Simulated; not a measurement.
# Bands by layer and vacuum level of trilayer ZrSeS

How far below the vacuum do the levels of trilayer ZrSeS lie, and where along the normal do they sit?

Calculated with an electronic-structure code; DFT, LDA, plane-wave PAW, default files, scalar-relativistic, in the first sound run; inputs show where later runs differ.

## 1. Starting point

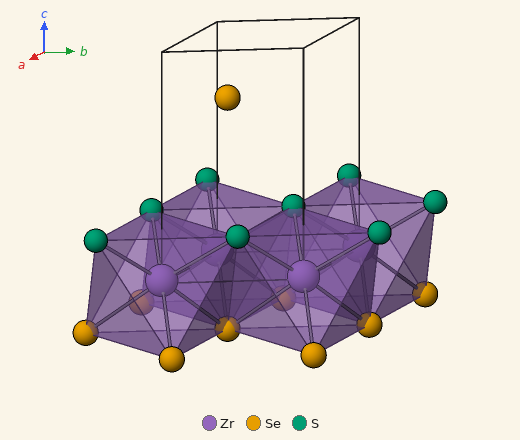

Start, viewed slightly off an axis; zirconium purple, selenium orange, sulfur teal. Bonds to atoms that aren't drawn are left out. Some periodic images of atoms are drawn too.

As a file:

```cif
data_structure
_symmetry_space_group_name_H-M 'P 1'
_symmetry_Int_Tables_number 1
_cell_length_a 3.7500
_cell_length_b 3.7500
_cell_length_c 6.2348
_cell_angle_alpha 90.000
_cell_angle_beta 90.000
_cell_angle_gamma 120.000
_cell_volume 75.93
loop_
_atom_site_label
_atom_site_type_symbol
_atom_site_fract_x
_atom_site_fract_y
_atom_site_fract_z
_atom_site_occupancy
Zr1 Zr 0.00000 0.00000 0.01251 1
Se2 Se 0.66667 0.33333 0.75338 1
S3 S 0.33333 0.66667 0.23411 1
```

## 2. The crystal that the slab is cut from

The crystal itself, as given and without relaxation, is the reference for what the surface changes.

The input, input.yaml:

```yaml
crystal:
  lattice:
    - [3.7500238339, 0.0, 0.0]
    - [-1.8750119169, 3.2476159049, 0.0]
    - [0.0, 0.0, 6.2348208942]
  atoms:
    - { symbol: Zr, position: [0.0, 0.0, 0.01250955] }
    - { symbol: Se, position: [0.6666666667, 0.3333333333, 0.75337843] }
    - { symbol: S, position: [0.3333333333, 0.6666666667, 0.23411203] }
kpoints:
  mp_grid: { grid: [12, 12, 6] }
scf:
  occupations: { method: fermi_dirac, width: 0.02 }
  n_extra_bands: 12
hamiltonian:
  xc: lda
  pseudopotentials: { kind: paw }
output:
  forces: true
  stress: true
  efg: { contact_densities: true }
  dos:
    projected: true
    de: 0.05
    e_range: [-30, 12]
    nscf_kmesh: { grid: [12, 12, 6] }
```

Launch:

```sh
$ dft run input.yaml --threads 4 --pin off --max-ram 8192MiB --backend cpu --events-out ev --progress --plain --runs-dir out
```

Numbers of over 12 decimals in the logs are rounded to 6 here.

The program printed:

```text
scf.n_extra_bands = 12 over 17 filled bands (N_el = 34.0): the run solves 29 bands
Zr: output.efg is read without spin–orbit coupling, which moves field gradients at and beside such atoms by some per cent and up to a factor of two; PAW files take it under magnetization.noncollinear and magnetization.spin_orbit
Engine: dft, aarch64-unknown-linux-gnu
Pseudopotentials: kind: paw
Pseudopotential: Zr, paw, valence charge 12, recommended cutoff 420 eV (normal), Zr.paw
Pseudopotential: Se, paw, valence charge 16, recommended cutoff 420 eV (normal), Se.paw
Pseudopotential: S, paw, valence charge 6, recommended cutoff 420 eV (normal), S.paw
Functional definition: SPW92
  exchange = slater_x
  correlation = pw_c
Crystal: 3 atoms, lattice volume = 75.932 Å³
Basis set: ecut = 420 eV, 1521 PW (Γ)
Bands: 29, of which v1, the nominal top of the filled ones, is band 17 counted from 1 (16 counted from 0)
Symmetry: 6 space group operations
Space group: P3m1 (ITA 156), of the structure as read, at distance tolerance 4.2e-5 Å
k-points: 100 of 864 (time reversal used)
Non-local potential: Zr, projectors of the file, l = 0: 3, l = 1: 2, l = 2: 2, l = 3: 2
Non-local potential: Se, projectors of the file, l = 0: 2, l = 1: 2, l = 2: 3, l = 3: 1
Non-local potential: S, projectors of the file, l = 0: 2, l = 1: 2, l = 2: 2
PAW form: soft (Blöchl's): semilocal exchange-correlation on the pseudo side does not see the compensation charge
PAW frozen core: Zr, regenerated for the run's functional, and the local potential with it (the file was generated under x = pbe(κ = 0.804, μ = 0.219515), c = pbe(β = 0.066725))
PAW frozen core: Se, regenerated for the run's functional, and the local potential with it (the file was generated under x = pbe(κ = 0.804, μ = 0.219515), c = pbe(β = 0.066725))
PAW frozen core: S, regenerated for the run's functional, and the local potential with it (the file was generated under x = pbe(κ = 0.804, μ = 0.219515), c = pbe(β = 0.066725))
PAW one-centre angular grid: Zr, 590 points (default); XC on 64 Gauss nodes
PAW one-centre angular grid: Se, 590 points (default); XC on 64 Gauss nodes
PAW one-centre angular grid: S, 110 points (default); XC on 64 Gauss nodes
Initial density: superposition of atomic densities (neutral atoms: chi_scale 0, normalization atom), corrected by the library's trained network
Initial wavefunctions: pseudopotential atomic-orbital guess
Functional: x = slater, c = lda
SCF iter   1: F=—  HF=-10334.570840 eV  |F-HF|=—  |Δ(HF+E_count)|=         —  Δρ=5.82e-3  dr2=3.39e-2  ethr=1.77e-3  ⟨swp⟩=6.0  Hψ=13980  notcnv=0  defer=8
preconditioner: auto → Resta (q_TF=auto, 2.386 Å⁻¹)  ε∞=3.2  [insulator: Δε(μ)=0.564 eV  Ē_g=11.448 eV  σ=0.020 eV  W_gap=1.00  n_scr=22 (ndim 8)  ℏωp=17.0 eV  f_vac=0.070  D(μ)=0.00/eV (n_scr^D=0)  ε∞_Penn≈3.2]
SCF iter   2: F=—  HF=-10334.564287 eV  |F-HF|=—  |Δ(HF+E_count)|=   6.55e-3  Δρ=2.71e-3  dr2=2.93e-3  ethr=9.97e-5  ⟨swp⟩=2.0  Hψ=4288  notcnv=0  defer=612
SCF iter   3: F=—  HF=-10334.563891 eV  |F-HF|=—  |Δ(HF+E_count)|=   3.97e-4  Δρ=1.39e-3  dr2=8.85e-4  ethr=8.61e-6  ⟨swp⟩=1.2  Hψ=2344  notcnv=0  defer=612
SCF iter   4: F=—  HF=-10334.563821 eV  |F-HF|=—  |Δ(HF+E_count)|=   7.01e-5  Δρ=2.58e-4  dr2=1.14e-4  ethr=2.60e-6  ⟨swp⟩=2.3  Hψ=3262  notcnv=0  defer=612
SCF iter   5: F=—  HF=-10334.563804 eV  |F-HF|=—  |Δ(HF+E_count)|=   1.67e-5  Δρ=7.93e-5  dr2=6.82e-6  ethr=3.35e-7  ⟨swp⟩=2.8  Hψ=3639  notcnv=0  defer=612
SCF iter   6: F=—  HF=-10334.563805 eV  |F-HF|=—  |Δ(HF+E_count)|=   1.60e-6  Δρ=2.67e-5  dr2=5.22e-7  ethr=2.01e-8  ⟨swp⟩=2.8  Hψ=3847  notcnv=0  defer=612
SCF iter   7: F=-10334.563806 eV  HF=-10334.563806 eV  |F-HF|=2.48e-8  |Δ(HF+E_count)|=   3.70e-7  Δρ=6.27e-6  dr2=4.00e-8  ethr=2.94e-10  ⟨swp⟩=8.3  Hψ=13573  notcnv=0
SCF 1 converged in 7 iterations: F = -10334.563806 eV  dr2 = 4.00e-8
  greatest PAW one-centre occupation: 1.000 electrons in one spin orbital (limit 2), on the Se atom at site 1 (counted from 0), in its partial waves of l = 2
NSCF: frozen V_eff on 100 k-points
SCF converged after 7 iterations
Free energy (F): -10334.563806 eV
Harris-Foulkes:  -10334.563806 eV  (|F-HF|=2.48e-8)
Internal energy: -10334.563806 eV  (E = F + TS)
E sigma→0 (E₀):  -10334.563806 eV
Fermi energy:    7.426415 eV
--- Per-component energies (eV) ---
  E_band       = -564.025480
  E_kinetic    = 558.200240
  E_local      = -4029.894100  (includes V_loc(G=0)·N_el)
  E_nonlocal   = -477.850211
  E_hartree    = 1818.326294
  E_xc         = -360.443082
  E_vxc        = -376.942614  (∫ρ·V_xc dr)
  E_paw        = -5243.978339  (= ΣΔE_a)
  E_vpaw       = 125.803879  (= ΣTr[D̂ρ^β])
  E_aug_tail   = -0.000572  (compensation charges beyond the density's cutoff)
  E_ewald      = -2601.664997
  E_core_change = 2.740961  (= ΣΔE_core)
  E_smearing   = -0.000000  (= −TS)
  E_closure    = 0.000000  (closes the sum)
  Σ components = -10334.563806   (vs F -10334.563806, Δ=0.00e0)
--- Forces (eV/Å), atoms counted from 1 ---
  atom   1  Zr     0.00000000    -0.00000000     0.08369728
  atom   2  Se    -0.00000000     0.00000000     0.24664134
  atom   3  S      0.00000000    -0.00000000    -0.33037334
  max |Σ_I F_I| component: 3.47e-5 eV/Å
--- Stress (GPa, compression-positive) ---
       -4.960416       0.000000      -0.000000
       -0.000000      -4.960416       0.000000
        0.000000       0.000000      -3.310198
  P = ⅓ Tr σ = -4.4103 GPa (-44.103 kbar)
--- PAW observables at the nuclei: V_zz in 10²¹ V/m², potentials from the cell's mean, atoms counted from 1 ---
  atom   1  Zr V_zz =    -1.424568   η = 0.0000   by run symmetry: allowed
            electrostatic potential = -5920.396462 V   contact ρ = 488376.320543 e/Å³
  atom   2  Se V_zz =    -2.348587   η = 0.0000   by run symmetry: allowed
            electrostatic potential = -4710.042814 V   contact ρ = 261626.680235 e/Å³
  atom   3  S  V_zz =    +0.384801   η = 0.0000   by run symmetry: allowed
            electrostatic potential = -1634.088090 V   contact ρ = 19604.741370 e/Å³
--- Band table (eV; the first three rows and the last of 100) ---
  k-point 0: bands = [... 13 lower, 4.2459, 6.9189, 7.1349, 7.1349, 8.3134, 8.3134, 9.0029, 11.7298, ... 8 higher]
  k-point 1: bands = [... 13 lower, 4.2521, 6.5007, 7.1087, 7.1087, 8.3080, 8.3080, 9.1387, 11.7993, ... 8 higher]
  k-point 2: bands = [... 13 lower, 4.2648, 5.7179, 7.0572, 7.0572, 8.2971, 8.2971, 9.2833, 11.9436, ... 8 higher]
  k-point 99: bands = [... 13 lower, 3.8115, 5.0003, 5.1833, 5.2264, 8.9944, 9.4447, 9.6289, 11.9527, ... 8 higher]
```

Wall time 9.9 s (4 threads of Arm Neoverse V2, shared host); peak memory 0.59 GiB.

This step gave:

- free energy: -10334.5638 eV
- Fermi energy: 7.426 eV
- symmetry operations: 6
- pressure: -4.410 GPa
- gap on the k-mesh: 0.5871 eV
- zero of energy: valence-band maximum
- share of occupied states in no projected shell: 0.0058 of the occupied states in the window

The DOS has structure finer than the step of the table below, so its rows give means over 2.5 eV, whole bins alone (the curve runs from -28.8 to 10.3 eV). Peaks (eV: height): total -27.23: 35.9, -11.73: 9.61, -2.73: 10.4, 2.87: 8.22; S 3p -3.93: 1.81, -3.33: 2.24, -2.73: 5.23, 4.47: 0.738; Se 4p -3.33: 1.62, -2.73: 1.57, -2.23: 1.63, -1.23: 2.06; Zr 4d -2.73: 3.33, 1.37: 2.69, 2.67: 3.54, 2.87: 6.80; Se 4s -11.73: 4.22.

* holds the states left over by the projection beside any projected weight of its own. Table of DOS by E, zero at the valence-band maximum; means over each step; 7 of 9 lines; values in states/eV/cell:

| E (eV) | total | S 3p | Se 4p | Zr 4d | Se 4s | S 3s | Zr 5s |
| --- | --- | --- | --- | --- | --- | --- | --- |
| -27.5 | 2.40 | 0.0164 | 0.0138 | 0.00234 | 0.00395 | 0.00559 | 0.00265 |
| -25.0 | 0 | 0 | 0 | 0 | 0 | 0 | 0 |
| -22.5 | 0 | 0 | 0 | 0 | 0 | 0 | 0 |
| -20.0 | 0 | 0 | 0 | 0 | 0 | 0 | 0 |
| -17.5 | 0 | 0 | 0 | 0 | 0 | 0 | 0 |
| -15.0 | 0 | 0 | 0 | 0 | 0 | 0 | 0 |
| -12.5 | 1.60 | 0.00602 | 0.00787 | 0.126 | 0.682 | 0.655 | 0.107 |
| -10.0 | 0 | 0 | 0 | 0 | 0 | 0 | 0 |
| -7.5 | 0 | 0 | 0 | 0 | 0 | 0 | 0 |
| -5.0 | 0.685 | 0.303 | 0.148 | 0.156 | 0.00754 | 0.00626 | 0.0562 |
| -2.5 | 3.28 | 1.24 | 1.15 | 0.724 | 0.0285 | 0.0324 | 0.0526 |
| 0.0 | 1.21 | 0.295 | 0.496 | 0.371 | 0.00814 | 0.00551 | 0.0106 |
| 2.5 | 2.02 | 0.152 | 0.205 | 1.58 | 0.00408 | 0.00367 | 0.0275 |
| 5.0 | 1.78 | 0.250 | 0.244 | 0.857 | 0.0364 | 0.0534 | 0.0402 |
| 7.5 | 2.09 | 0.0733 | 0.0793 | 0.0644 | 0.0211 | 0.0270 | 0.317 |

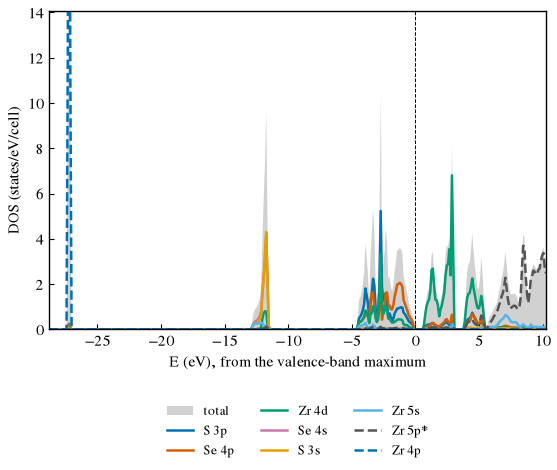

DOS against E. The peaks of deep states run off the scale.

Simulated valence spectra by photon energy, shown to 13 eV, since a deeper line would dwarf them at some energies; the 100 % can be that line's tail at the edge; this run's widths, added to any smearing of the DOS itself: Gaussian 0.1 eV, Lorentzian 0.05 eV plus 0.08 an eV of depth. The intensity by binding energy, zero at the valence-band maximum; values in % of the maximum within 13 eV:

| binding energy (eV) | 21.2 eV | 60 eV | 1486.7 eV | 5950 eV |
| --- | --- | --- | --- | --- |
| 0 | 3.24 | 3.31 | 5.15 | 2.68 |
| 2 | 48.3 | 41.3 | 62.3 | 29.2 |
| 4 | 41.8 | 45.8 | 48.6 | 21.1 |
| 6 | 1.23 | 1.84 | 2.78 | 1.84 |
| 8 | 0.383 | 1.54 | 2.98 | 2.57 |
| 10 | 0.190 | 4.31 | 8.73 | 8.46 |
| 12 | - | 46.9 | 93.8 | 94.0 |

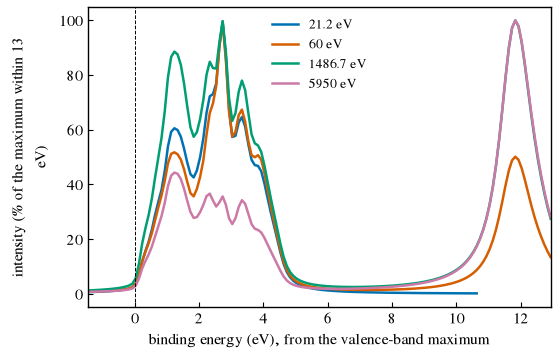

Intensity against binding energy.

The spectra weight each projected shell by its atomic cross section (Dirac–Hartree–Slater) and angular factor, for linear light with the analyser at 54.7° from the polarisation. Broadening, on top of any smearing of the DOS itself: a Gaussian of 0.1 eV and a Lorentzian of 0.05 eV plus 0.08 times the binding energy (full widths), Fermi edge at 300 K. Curves are cut 10 eV under the photon energy, above any shell that the free atom's threshold puts out of reach, or at the lower edge of the window: 10.7 eV at 21.2 eV, 28.9 eV at 60 eV, 28.9 eV at 1486.7 eV and 28.9 eV at 5950 eV. Dipole terms alone, which is rough above 3 keV; no background, satellites or final-state effects.

How the area divides among the shells (%):

| shell | 21.2 eV | 60 eV | 1486.7 eV | 5950 eV |
| --- | --- | --- | --- | --- |
| Zr 4p | 0.0 | 37.6 | 55.7 | 58.6 |
| Zr 4d | 49.2 | 7.9 | 7.2 | 1.9 |
| Se 4s | 0.0 | 5.8 | 9.0 | 16.7 |
| Se 4p | 32.9 | 7.0 | 14.2 | 11.7 |
| S 3s | 0.0 | 11.9 | 7.9 | 8.3 |
| S 3p | 17.8 | 29.3 | 5.4 | 1.6 |

Cross sections used, in Mb an electron:

| shell | 21.2 eV | 60 eV | 1486.7 eV | 5950 eV |
| --- | --- | --- | --- | --- |
| Zr 4p | - | 0.21 | 0.0024 | 8.2e-5 |
| Zr 4d | 5.5 | 0.081 | 5.6e-4 | 4.9e-6 |
| Se 4s | - | 0.091 | 0.0011 | 6.6e-5 |
| Se 4p | 2.0 | 0.044 | 6.9e-4 | 1.9e-5 |
| S 3s | - | 0.19 | 9.8e-4 | 3.4e-5 |
| S 3p | 1.1 | 0.18 | 2.5e-4 | 2.5e-6 |

At this lattice the functional leaves a pressure of -4.4 GPa, which narrows the bands against the functional's own equilibrium.

[end of part 1 of 4]

[Logs are printed without paths, hosts, clocks, repeated set-up lines and the standing remarks that a program may print on its own settings, such as how far it seeks lower states.]

[Hosts, paths, dates, database ids (printed as entryN), source tags and the programs' standing remarks are cut or masked in the printed files.]

[Maps of the electrostatic potential energy from the program leave out the sawtooth potential of an applied field or a dipole correction, so their vacuum need not be flat; work functions include it.]
